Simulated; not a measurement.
# CoCl2: energy against total moment, part 2 of 2

Wanted: the fixed-spin-moment curve of CoCl2 at one geometry. The cell (3 atoms) is CoCl$_{2}$ in the deposited crystal structure (space group R-3m). Source: COD entry 9014719, which need not be the ambient phase.

DFT PBE+U, PAW, plane waves, scalar-relativistic; U − J = 2.5 eV on Co d.

### Step 4. Total moment fixed at 5 μB

input.yaml

```yaml
crystal:
  lattice:
    - [1.77650038, 1.02566297, 5.78633]
    - [-1.77650038, 1.02566297, 5.78633]
    - [0.0, -2.05132594, 5.78633]
  atoms:
    - { symbol: Co, position: [0.0, 0.0, 0.0], spin: 5.0 }
    - { symbol: Cl, position: [0.58913333, 0.58913333, 0.58913333] }
    - { symbol: Cl, position: [0.41086667, 0.41086667, 0.41086667] }
magnetization:
  spin_polarized: true
  initial_magnetization: 5
  spin_locking: { lock_magnetization: hard }
hamiltonian:
  xc: pbe
  pseudopotentials: { kind: paw }
  hubbard: { sites: [{ species: Co, l: d, u_eff: 2.5 }] }
basis:
  ecutwfc: 420
kpoints:
  mp_grid: { grid: [8, 8, 8] }
scf:
  occupations: { method: fermi_dirac, width: 0.05 }
  lower_state_search: "off"
  max_iter: 150
output:
  forces: true
  stress: true
```

Log:

```text
[... 15 lines as in an earlier run ...]
Bands: 22, of which v1, the nominal top of the filled ones, is band 16 counted from 1 (15 counted from 0)
[... 10 lines as in an earlier run ...]
Starting moments: Σ|m| = 5 μB on 1 of 3 sites
[... 2 lines as in an earlier run ...]
SCF iter   1: F=—  HF=-7284.473979 eV  |F-HF|=—  |Δ(HF+E_count)|=         —  Δρ=4.13e-1 (↑3.94e-2 ↓4.13e-1)  dr2=9.64e1  dr2_m=2.91e1  M=5.000 μB ∫|m|=5.000 μB  β_m=0.30  ethr=3.10e-3  ⟨swp⟩=6.1  Hψ=13483  notcnv=0
preconditioner: auto → Kerker (q_TF=auto, 2.423 Å⁻¹)  [metal: Δε(μ)=0.033 eV  Ē_g=10.357 eV  σ=0.050 eV  W_gap=0.16  n_scr=16 (ndim 8)  ℏωp=22.4 eV  f_vac=0.107  D(μ)=1.65/eV (n_scr^D=16)]
[... 1 line as in an earlier run ...]
SCF iter   2: F=—  HF=-7281.966104 eV  |F-HF|=—  |Δ(HF+E_count)|=    2.51e0  Δρ=1.10e-1 (↑9.64e-2 ↓1.10e-1)  dr2=1.35e1  dr2_m=2.01e-1  M=5.000 μB ∫|m|=5.000 μB  β_m=0.27  ethr=3.10e-3  ⟨swp⟩=3.8  Hψ=8148  notcnv=0  defer=184
SCF iter   3: F=—  HF=-7279.650292 eV  |F-HF|=—  |Δ(HF+E_count)|=    2.32e0  Δρ=4.63e-2 (↑4.63e-2 ↓3.53e-2)  dr2=1.91e0  dr2_m=1.36e-1  M=5.000 μB ∫|m|=5.000 μB  β_m=0.46  ethr=3.10e-3  ⟨swp⟩=3.1  Hψ=6815  notcnv=0  defer=90
SCF iter   4: F=—  HF=-7279.984534 eV  |F-HF|=—  |Δ(HF+E_count)|=   3.34e-1  Δρ=8.42e-2 (↑8.35e-3 ↓8.42e-2)  dr2=4.70e0  dr2_m=1.20e0  M=5.000 μB ∫|m|=5.000 μB  β_m=0.57  ethr=3.10e-3  ⟨swp⟩=2.1  Hψ=6513  notcnv=0  defer=156
SCF iter   5: F=—  HF=-7279.867615 eV  |F-HF|=—  |Δ(HF+E_count)|=   1.17e-1  Δρ=2.87e-2 (↑2.81e-3 ↓2.87e-2)  dr2=3.21e-1  dr2_m=1.25e-1  M=5.000 μB ∫|m|=5.000 μB  β_m=0.50  ethr=3.10e-3  ⟨swp⟩=3.1  Hψ=5080  notcnv=0  defer=159
SCF iter   6: F=—  HF=-7279.894483 eV  |F-HF|=—  |Δ(HF+E_count)|=   2.69e-2  Δρ=2.99e-2 (↑1.81e-3 ↓2.99e-2)  dr2=4.12e-1  dr2_m=1.30e-1  M=5.000 μB ∫|m|=5.000 μB  β_m=0.75  ethr=1.04e-3  ⟨swp⟩=1.5  Hψ=3448  notcnv=0  defer=159
SCF iter   7: F=—  HF=-7279.893329 eV  |F-HF|=—  |Δ(HF+E_count)|=   1.15e-3  Δρ=4.37e-3 (↑1.48e-3 ↓4.37e-3)  dr2=1.14e-2  dr2_m=3.36e-3  M=5.000 μB ∫|m|=5.000 μB  β_m=0.86  ethr=1.04e-3  ⟨swp⟩=2.1  Hψ=3882  notcnv=0  defer=159
[... 7 lines left out ...]
SCF iter  14: F=-7279.901832 eV  HF=-7279.901832 eV  |F-HF|=6.59e-8  |Δ(HF+E_count)|=   7.66e-8  Δρ=9.87e-6 (↑1.60e-6 ↓9.87e-6)  dr2=7.83e-8  dr2_m=1.05e-8  M=5.000 μB ∫|m|=5.000 μB  β_m=0.90  ethr=3.23e-10  ⟨swp⟩=3.0  Hψ=9831  notcnv=0
iter 15 met the thresholds in force, and the SCF goes on: an eigenvalue changes by 0.59 meV, over its tolerance of 0.50 meV (output.eigenvalues, Limitations)
SCF iter  15: F=-7279.901832 eV  HF=-7279.901832 eV  |F-HF|=7.57e-9  |Δ(HF+E_count)|=   3.04e-9  Δρ=3.21e-6 (↑6.95e-7 ↓3.21e-6)  dr2=9.00e-9  dr2_m=9.84e-10  M=5.000 μB ∫|m|=5.000 μB  β_m=1.00  ethr=2.53e-10  ⟨swp⟩=2.0  Hψ=8041  notcnv=0
Mixer restart at iter 15: flushing history
SCF iter  16: F=-7279.901831 eV  HF=-7279.901832 eV  |F-HF|=8.82e-7  |Δ(HF+E_count)|=   7.53e-8  Δρ=3.53e-5 (↑5.24e-6 ↓3.53e-5)  dr2=1.00e-6  dr2_m=1.33e-7  M=5.000 μB ∫|m|=5.000 μB  β_m=1.00  ethr=2.90e-11  ⟨swp⟩=2.5  Hψ=4799  notcnv=0  defer=214  κ⁻¹=1.0e0(r=1)
SCF iter  17: F=-7279.901832 eV  HF=-7279.901832 eV  |F-HF|=7.28e-11  |Δ(HF+E_count)|=   7.57e-8  Δρ=1.52e-7 (↑1.41e-7 ↓1.52e-7)  dr2=1.52e-10  dr2_m=2.51e-12  M=5.000 μB ∫|m|=5.000 μB  ethr=2.90e-11  ⟨swp⟩=2.0  Hψ=8847  notcnv=0
the last iteration of the SCF fills more bands at one k-point than at another: 18 at σ=↑ k=0 and 19 at σ=↑ k=46; 12 at σ=↓ k=2 and 14 at σ=↓ k=28 (a band counts as filled where it holds over half of its capacity, the bands of one level by their mean; [...]
SCF 1 converged in 17 iterations: F = -7279.901832 eV  dr2 = 1.52e-10
SCF converged after 17 iterations
[... 1 line as in an earlier run ...]
an eigenvalue changed by more than its tolerance at an iteration that met the thresholds in force, so the SCF went on 2 times, its first undamped step at iteration 15: the last check found none over its tolerance
Magnetization: 5.0000 μB (18.0000 up, 13.0000 down)
Absolute magnetization: 5.0000 μB (∫|ρ↑−ρ↓|, with the PAW one-centre terms)
Spin contamination: 0.0049 ħ² per cell (⟨S²⟩ above its minimum at these occupations)
Per-site moments (μB) at R_I (Å): [(3.2875078073691757, 1.0120455315604058), (0.5160140748394438, 1.0120455315604058), (0.5160140748394436, 1.012045531560406)]
Free energy (F): -7279.901832 eV
Harris-Foulkes:  -7279.901832 eV  (|F-HF|=7.28e-11)
Internal energy: -7279.875065 eV  (E = F + TS)
E sigma→0 (E₀):  -7279.888448 eV
Entropy (-TS):   -0.026767 eV (-8.922 meV/atom)
Fermi energy:    7.157825 (↑ 10.548695, ↓ 3.841189) eV
[... 17 lines left out: energy terms ...]
--- Forces (eV/Å), atoms counted from 1 ---
  atom   1  Co    -0.00000000    -0.00000000    -0.00000000
  atom   2  Cl    -0.00000000     0.00000000    -1.26097866
  atom   3  Cl     0.00000000    -0.00000000     1.26097866
  max |Σ_I F_I| component: 3.03e-30 eV/Å
--- Stress (GPa, compression-positive) ---
       13.083886      -0.000000       0.000000
        0.000000      13.083886      -0.000000
        0.000000       0.000000      13.195931
  P = ⅓ Tr σ = 13.1212 GPa (131.212 kbar)
Occupation matrices written to <dir>
```

It took 9.5 s on 2 threads of an Arm CPU, shared host; peak memory 0.46 GiB.

Moments: Co1 3.29, Cl2 0.52, Cl3 0.52 μB; total 5.00 μB per cell; the free energy is 6326 meV per cell above that of step 2.

### Step 5. Total moment fixed at 3 μB

Edit input.yaml of step 4 so:

```diff
@@ -6,3 +6,3 @@
   atoms:
-    - { symbol: Co, position: [0.0, 0.0, 0.0], spin: 5.0 }
+    - { symbol: Co, position: [0.0, 0.0, 0.0], spin: 3.0 }
     - { symbol: Cl, position: [0.58913333, 0.58913333, 0.58913333] }
@@ -11,3 +11,3 @@
   spin_polarized: true
-  initial_magnetization: 5
+  initial_magnetization: 3
   spin_locking: { lock_magnetization: hard }
```

Log:

```text
[... 26 lines as in an earlier run ...]
Starting moments: Σ|m| = 3 μB on 1 of 3 sites
[... 2 lines as in an earlier run ...]
SCF iter   1: F=—  HF=-7296.539458 eV  |F-HF|=—  |Δ(HF+E_count)|=         —  Δρ=3.56e-1 (↑6.37e-2 ↓3.56e-1)  dr2=1.11e2  dr2_m=1.26e1  M=3.000 μB ∫|m|=3.002 μB  β_m=0.30  ethr=3.10e-3  ⟨swp⟩=5.9  Hψ=12626  notcnv=0
preconditioner: auto → Kerker (q_TF=auto, 2.423 Å⁻¹)  [metal: Δε(μ)=0.006 eV  Ē_g=10.565 eV  σ=0.050 eV  W_gap=0.03  n_scr=16 (ndim 8)  ℏωp=22.4 eV  f_vac=0.107  D(μ)=1.19/eV (n_scr^D=2)]
[... 1 line as in an earlier run ...]
SCF iter   2: F=—  HF=-7286.478097 eV  |F-HF|=—  |Δ(HF+E_count)|=    1.01e1  Δρ=1.03e-1 (↑4.66e-2 ↓1.03e-1)  dr2=5.22e0  dr2_m=6.67e-1  M=3.000 μB ∫|m|=3.007 μB  β_m=0.27  ethr=3.10e-3  ⟨swp⟩=3.9  Hψ=8003  notcnv=0  defer=83
SCF iter   3: F=—  HF=-7285.387643 eV  |F-HF|=—  |Δ(HF+E_count)|=    1.09e0  Δρ=5.04e-2 (↑1.81e-2 ↓5.04e-2)  dr2=1.56e0  dr2_m=3.03e-1  M=3.000 μB ∫|m|=3.004 μB  β_m=0.64  ethr=3.10e-3  ⟨swp⟩=2.9  Hψ=6667  notcnv=0
SCF iter   4: F=—  HF=-7285.980602 eV  |F-HF|=—  |Δ(HF+E_count)|=   5.93e-1  Δρ=2.93e-2 (↑9.14e-3 ↓2.93e-2)  dr2=5.08e-1  dr2_m=8.52e-2  M=3.000 μB ∫|m|=3.028 μB  β_m=0.82  ethr=3.10e-3  ⟨swp⟩=2.1  Hψ=5909  notcnv=0  defer=92
SCF iter   5: F=—  HF=-7286.215888 eV  |F-HF|=—  |Δ(HF+E_count)|=   2.35e-1  Δρ=1.69e-2 (↑3.17e-3 ↓1.69e-2)  dr2=1.61e-1  dr2_m=3.50e-2  M=3.000 μB ∫|m|=3.028 μB  β_m=0.80  ethr=1.64e-3  ⟨swp⟩=2.7  Hψ=4793  notcnv=0  defer=92
SCF iter   6: F=—  HF=-7286.220817 eV  |F-HF|=—  |Δ(HF+E_count)|=   4.93e-3  Δρ=8.41e-3 (↑1.70e-3 ↓8.41e-3)  dr2=5.26e-2  dr2_m=9.37e-3  M=3.000 μB ∫|m|=3.025 μB  β_m=0.90  ethr=5.18e-4  ⟨swp⟩=2.0  Hψ=4168  notcnv=0  defer=134
SCF iter   7: F=—  HF=-7286.226418 eV  |F-HF|=—  |Δ(HF+E_count)|=   5.60e-3  Δρ=3.13e-3 (↑1.60e-3 ↓3.13e-3)  dr2=1.17e-2  dr2_m=5.31e-4  M=3.000 μB ∫|m|=3.022 μB  β_m=0.95  ethr=1.70e-4  ⟨swp⟩=2.4  Hψ=4692  notcnv=0  defer=147
SCF iter   8: F=—  HF=-7286.228082 eV  |F-HF|=—  |Δ(HF+E_count)|=   1.66e-3  Δρ=2.22e-3 (↑3.64e-4 ↓2.22e-3)  dr2=4.51e-3  dr2_m=5.75e-4  M=3.000 μB ∫|m|=3.023 μB  β_m=0.98  ethr=3.77e-5  ⟨swp⟩=2.0  Hψ=4074  notcnv=0  defer=123
SCF iter   9: F=—  HF=-7286.228361 eV  |F-HF|=—  |Δ(HF+E_count)|=   2.80e-4  Δρ=1.55e-3 (↑1.48e-4 ↓1.55e-3)  dr2=1.30e-3  dr2_m=4.07e-4  M=3.000 μB ∫|m|=3.024 μB  β_m=0.99  ethr=1.46e-5  ⟨swp⟩=2.0  Hψ=3082  notcnv=0  defer=123
SCF iter  10: F=—  HF=-7286.228250 eV  |F-HF|=—  |Δ(HF+E_count)|=   1.12e-4  Δρ=1.46e-4 (↑3.84e-5 ↓1.46e-4)  dr2=9.72e-6  dr2_m=2.53e-6  M=3.000 μB ∫|m|=3.024 μB  β_m=0.99  ethr=4.20e-6  ⟨swp⟩=2.1  Hψ=3783  notcnv=0  defer=122
SCF iter  11: F=—  HF=-7286.228263 eV  |F-HF|=—  |Δ(HF+E_count)|=   1.32e-5  Δρ=6.56e-5 (↑3.21e-5 ↓6.56e-5)  dr2=3.62e-6  dr2_m=2.97e-7  M=3.000 μB ∫|m|=3.023 μB  β_m=1.00  ethr=3.14e-8  ⟨swp⟩=2.0  Hψ=4679  notcnv=0  defer=121
SCF iter  12: F=-7286.228266 eV  HF=-7286.228266 eV  |F-HF|=9.33e-8  |Δ(HF+E_count)|=   2.85e-6  Δρ=8.85e-6 (↑2.74e-6 ↓8.85e-6)  dr2=3.31e-8  dr2_m=1.14e-8  M=3.000 μB ∫|m|=3.023 μB  ethr=3.23e-10  ⟨swp⟩=3.0  Hψ=11032  notcnv=0
SCF 1 converged in 12 iterations: F = -7286.228266 eV  dr2 = 3.31e-8
SCF converged after 12 iterations
[... 1 line as in an earlier run ...]
Magnetization: 3.0000 μB (17.0000 up, 14.0000 down)
Absolute magnetization: 3.0213 μB (∫|ρ↑−ρ↓|, with the PAW one-centre terms)
Spin contamination: 0.0043 ħ² per cell (⟨S²⟩ above its minimum at these occupations)
Per-site moments (μB) at R_I (Å): [(2.592628450030207, 1.0120455315604058), (0.136670983716583, 1.0120455315604058), (0.13667098371658287, 1.012045531560406)]
Free energy (F): -7286.228266 eV
Harris-Foulkes:  -7286.228266 eV  (|F-HF|=9.33e-8)
Internal energy: -7286.228266 eV  (E = F + TS)
E sigma→0 (E₀):  -7286.228266 eV
Fermi energy:    5.576506 (↑ 6.992458, ↓ 5.365773) eV
--- Per-component energies (eV) ---
  E_band       = -499.841182
  E_kinetic    = 764.270397
  E_local      = -5382.192729  (includes V_loc(G=0)·N_el)
  E_nonlocal   = 522.095104
  E_hartree    = 2266.842186
  E_xc         = -368.904729
  E_vxc        = -443.361303  (∫ρ·V_xc dr)
  E_hubbard    = 0.447107  (on-site DFT+U / exact-exchange correction)
  E_vhub       = -8.300627  (the Hubbard potential's part of the band-sum identity)
  E_paw        = -2837.147527  (= ΣΔE_a)
  E_vpaw       = -486.042502  (= ΣTr[D̂ρ^β])
  E_aug_tail   = 0.000258  (compensation charges beyond the density's cutoff)
  E_ewald      = -2251.638332
  E_smearing   = -0.000000  (= −TS)
  E_closure    = 0.000000  (closes the sum)
  Σ components = -7286.228266   (vs F -7286.228266, Δ=0.00e0)
--- Forces (eV/Å), atoms counted from 1 ---
  atom   1  Co    -0.00000000     0.00000000     0.00000000
  atom   2  Cl     0.00000000    -0.00000000     0.44030643
  atom   3  Cl    -0.00000000    -0.00000000    -0.44030643
  max |Σ_I F_I| component: 1.11e-16 eV/Å
--- Stress (GPa, compression-positive) ---
        1.255979       0.000000       0.000000
        0.000000       1.255979       0.000000
        0.000000       0.000000       4.064153
  P = ⅓ Tr σ = 2.1920 GPa (21.920 kbar)
Occupation matrices written to <dir>
```

It took 6.4 s on 2 threads of an Arm CPU, shared host; peak memory 0.46 GiB.

Moments: Co1 2.59 μB; total 3.00 μB per cell; the free energy is that of step 2 within 0.5 meV.

### Step 6. Usual moment scaled by 0.1, free total moment

Edit input.yaml of step 5 so:

```diff
@@ -6,3 +6,3 @@
   atoms:
-    - { symbol: Co, position: [0.0, 0.0, 0.0], spin: 3.0 }
+    - { symbol: Co, position: [0.0, 0.0, 0.0], spin: 0.3 }
     - { symbol: Cl, position: [0.58913333, 0.58913333, 0.58913333] }
@@ -11,4 +11,2 @@
   spin_polarized: true
-  initial_magnetization: 3
-  spin_locking: { lock_magnetization: hard }
 hamiltonian:
@@ -24,3 +22,2 @@
   lower_state_search: "off"
-  max_iter: 150
 output:
```

Log:

```text
[... 25 lines as in an earlier run ...]
Starting moments: Σ|m| = 0.3 μB on 1 of 3 sites
[... 2 lines as in an earlier run ...]
SCF iter   1: F=—  HF=-7300.741436 eV  |F-HF|=—  |Δ(HF+E_count)|=         —  Δρ=2.34e-1 (↑2.04e-1 ↓2.34e-1)  dr2=1.21e2  dr2_m=1.37e-1  M=0.074 μB ∫|m|=0.076 μB  β_m=0.30  ethr=3.10e-3  ⟨swp⟩=5.7  Hψ=12159  notcnv=0
preconditioner: auto → Kerker (q_TF=auto, 2.423 Å⁻¹)  [metal: Δε(μ)=0.006 eV  Ē_g=11.272 eV  σ=0.050 eV  W_gap=0.03  n_scr=16 (ndim 8)  ℏωp=22.4 eV  f_vac=0.107  D(μ)=4.88/eV (n_scr^D=60)]
[... 1 line as in an earlier run ...]
SCF iter   2: F=—  HF=-7285.889740 eV  |F-HF|=—  |Δ(HF+E_count)|=    1.49e1  Δρ=9.32e-2 (↑5.09e-2 ↓9.32e-2)  dr2=4.80e0  dr2_m=3.77e-1  M=0.749 μB ∫|m|=0.749 μB  β_m=1.00  ethr=3.10e-3  ⟨swp⟩=3.8  Hψ=7765  notcnv=0  defer=2
SCF iter   3: F=—  HF=-7284.935460 eV  |F-HF|=—  |Δ(HF+E_count)|=   9.54e-1  Δρ=3.58e-2 (↑2.69e-2 ↓3.58e-2)  dr2=2.71e0  dr2_m=1.40e-1  M=0.998 μB ∫|m|=1.007 μB  β_m=1.00  ethr=3.10e-3  ⟨swp⟩=2.3  Hψ=6273  notcnv=0
SCF iter   4: F=—  HF=-7284.717477 eV  |F-HF|=—  |Δ(HF+E_count)|=   2.18e-1  Δρ=1.74e-2 (↑7.20e-3 ↓1.74e-2)  dr2=4.16e-1  dr2_m=3.99e-2  M=1.000 μB ∫|m|=1.031 μB  β_m=1.00  ethr=3.10e-3  ⟨swp⟩=3.1  Hψ=6526  notcnv=0
SCF iter   5: F=—  HF=-7284.942275 eV  |F-HF|=—  |Δ(HF+E_count)|=   2.25e-1  Δρ=1.88e-2 (↑1.25e-2 ↓1.88e-2)  dr2=4.94e-1  dr2_m=6.80e-3  M=1.000 μB ∫|m|=1.069 μB  β_m=0.30  ethr=1.34e-3  ⟨swp⟩=3.3  Hψ=5095  notcnv=0
Mixer restart at iter 5: flushing history
spin-set hold released at iteration 5 (site moments contracting): the magnetisation degrees of freedom join the quasi-Newton model from the next iteration; the mixer history was flushed
SCF iter   6: F=—  HF=-7285.070745 eV  |F-HF|=—  |Δ(HF+E_count)|=   1.28e-1  Δρ=8.43e-3 (↑5.55e-3 ↓8.43e-3)  dr2=1.01e-1  dr2_m=2.19e-2  M=1.000 μB ∫|m|=1.134 μB  β_m=0.47  ethr=1.34e-3  ⟨swp⟩=2.0  Hψ=3835  notcnv=0  defer=29
SCF iter   7: F=—  HF=-7285.224678 eV  |F-HF|=—  |Δ(HF+E_count)|=   1.54e-1  Δρ=1.17e-2 (↑2.56e-3 ↓1.17e-2)  dr2=1.03e-1  dr2_m=2.04e-2  M=1.000 μB ∫|m|=1.233 μB  β_m=0.69  ethr=3.25e-4  ⟨swp⟩=2.0  Hψ=3930  notcnv=0  defer=53
SCF iter   8: F=—  HF=-7285.299056 eV  |F-HF|=—  |Δ(HF+E_count)|=   7.44e-2  Δρ=1.05e-2 (↑1.05e-2 ↓1.93e-3)  dr2=8.80e-2  dr2_m=1.24e-2  M=1.000 μB ∫|m|=1.476 μB  β_m=0.84  ethr=3.25e-4  ⟨swp⟩=2.3  Hψ=4765  notcnv=0  defer=53
SCF iter   9: F=—  HF=-7285.298002 eV  |F-HF|=—  |Δ(HF+E_count)|=   1.05e-3  Δρ=1.56e-3 (↑1.08e-3 ↓1.56e-3)  dr2=6.77e-3  dr2_m=2.21e-4  M=1.000 μB ∫|m|=1.506 μB  β_m=0.80  ethr=2.84e-4  ⟨swp⟩=2.1  Hψ=4110  notcnv=0  defer=65
SCF iter  10: F=—  HF=-7285.298446 eV  |F-HF|=—  |Δ(HF+E_count)|=   4.44e-4  Δρ=1.05e-3 (↑1.05e-3 ↓5.66e-4)  dr2=2.09e-3  dr2_m=2.34e-4  M=1.000 μB ∫|m|=1.493 μB  β_m=0.90  ethr=2.18e-5  ⟨swp⟩=2.0  Hψ=3199  notcnv=0  defer=65
SCF iter  11: F=—  HF=-7285.300023 eV  |F-HF|=—  |Δ(HF+E_count)|=   1.58e-3  Δρ=1.29e-3 (↑1.29e-3 ↓5.49e-4)  dr2=1.20e-3  dr2_m=2.29e-4  M=1.000 μB ∫|m|=1.483 μB  β_m=0.95  ethr=6.74e-6  ⟨swp⟩=2.0  Hψ=4257  notcnv=0  defer=65
[... 2 lines left out ...]
SCF iter  14: F=—  HF=-7285.301065 eV  |F-HF|=—  |Δ(HF+E_count)|=   4.37e-4  Δρ=1.90e-4 (↑1.74e-4 ↓1.90e-4)  dr2=1.57e-5  dr2_m=1.03e-5  M=1.000 μB ∫|m|=1.480 μB  β_m=0.80  ethr=3.76e-8  ⟨swp⟩=3.3  Hψ=5878  notcnv=0  defer=65
SCF iter  15: F=—  HF=-7285.301186 eV  |F-HF|=—  |Δ(HF+E_count)|=   1.21e-4  Δρ=5.42e-5 (↑3.44e-5 ↓5.42e-5)  dr2=2.78e-6  dr2_m=4.11e-7  M=1.000 μB ∫|m|=1.478 μB  β_m=0.90  ethr=3.76e-8  ⟨swp⟩=2.3  Hψ=4651  notcnv=0  defer=65
SCF iter  16: F=—  HF=-7285.301193 eV  |F-HF|=—  |Δ(HF+E_count)|=   6.90e-6  Δρ=2.24e-5 (↑1.31e-5 ↓2.24e-5)  dr2=3.94e-7  dr2_m=4.04e-8  M=1.000 μB ∫|m|=1.478 μB  β_m=0.93  ethr=8.96e-9  ⟨swp⟩=2.0  Hψ=4572  notcnv=0  defer=65
SCF iter  17: F=-7285.301193 eV  HF=-7285.301193 eV  |F-HF|=4.10e-8  |Δ(HF+E_count)|=   4.04e-7  Δρ=3.42e-6 (↑3.42e-6 ↓2.98e-6)  dr2=2.45e-8  dr2_m=1.85e-9  M=1.000 μB ∫|m|=1.478 μB  ethr=3.23e-10  ⟨swp⟩=3.0  Hψ=10526  notcnv=0
[... 1 line as in an earlier run ...]
SCF 1 converged in 17 iterations: F = -7285.301193 eV  dr2 = 2.45e-8
SCF converged after 17 iterations
Magnetization: 1.0001 μB (16.0001 up, 14.9999 down)
Absolute magnetization: 1.4757 μB (∫|ρ↑−ρ↓|, with the PAW one-centre terms)
Spin contamination: 0.2140 ħ² per cell (⟨S²⟩ above its minimum at these occupations)
Per-site moments (μB) at R_I (Å): [(1.1928256087847244, 1.0120455315604058), (-0.09856654882848438, 1.0120455315604058), (-0.09856654882848441, 1.012045531560406)]
Free energy (F): -7285.301193 eV
Harris-Foulkes:  -7285.301193 eV  (|F-HF|=4.10e-8)
Internal energy: -7285.274593 eV  (E = F + TS)
E sigma→0 (E₀):  -7285.287893 eV
Entropy (-TS):   -0.026600 eV (-8.867 meV/atom)
Fermi energy:    5.051191 eV
[... 17 lines left out: energy terms ...]
--- Forces (eV/Å), atoms counted from 1 ---
  atom   1  Co    -0.00000000     0.00000000    -0.00000000
  atom   2  Cl     0.00000000     0.00000000     0.88967840
  atom   3  Cl    -0.00000000    -0.00000000    -0.88967840
  max |Σ_I F_I| component: 3.33e-16 eV/Å
--- Stress (GPa, compression-positive) ---
       -4.335774      -0.000000       0.000000
       -0.000000      -4.335774      -0.000000
        0.000000      -0.000000      -1.438052
  P = ⅓ Tr σ = -3.3699 GPa (-33.699 kbar)
Occupation matrices written to <dir>
```

Wall time 7.5 s (2 threads of an Arm CPU, shared host); peak memory 0.46 GiB.

Site moments Co1 1.19 μB, total 1.00 μB; the free energy is 927 meV per cell above that of step 2.

### Step 7. Energy against moment

```
M (μB/cell)  above lowest (meV/cell)  moments of Co1 Cl2 Cl3 (μB)  pressure (GPa)
       1.00                      927             1.19 -0.10 -0.10            -3.4
       3.00                        0               2.59 0.14 0.14             2.2
       5.00                     6326               3.29 0.52 0.52            13.1
```

The 5 runs of this session took 39 s in all, from 6.4 s to 9.5 s each.

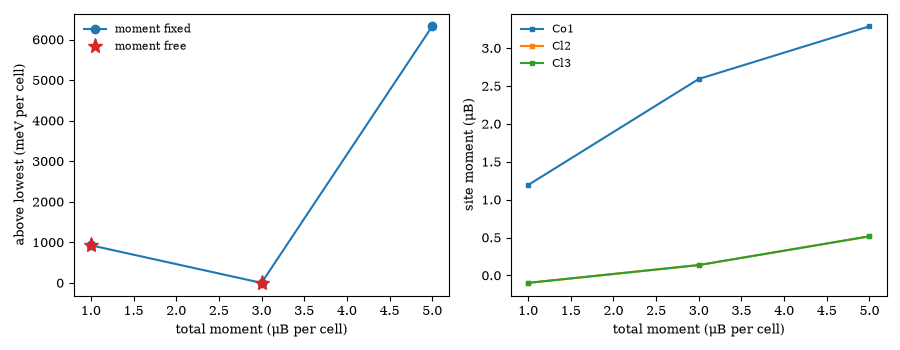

Free energy (left) and site moments (right) against the fixed total moment.

### Step 8. Outcome

The summary covers parts 1 to 2.

| quantity | value |
| --- | --- |
| lowest fixed-moment run | M = 3.00 μB, 0 meV above the lowest run |
| free runs end at | 3.00 μB (0 meV), 1.00 μB (927 meV) |
| cost of the largest M | 6326 meV per cell at 5.00 μB |

In words: The curve is lowest at its point M = 3.00 μB. The free SCF ends at 3.00 μB, and no fixed run lies below it. With one magnetic atom in the cell only a ferromagnet fits; an antiferromagnetic order, which needs a larger cell, may lie lower. The free runs end 927 meV apart, in different states.
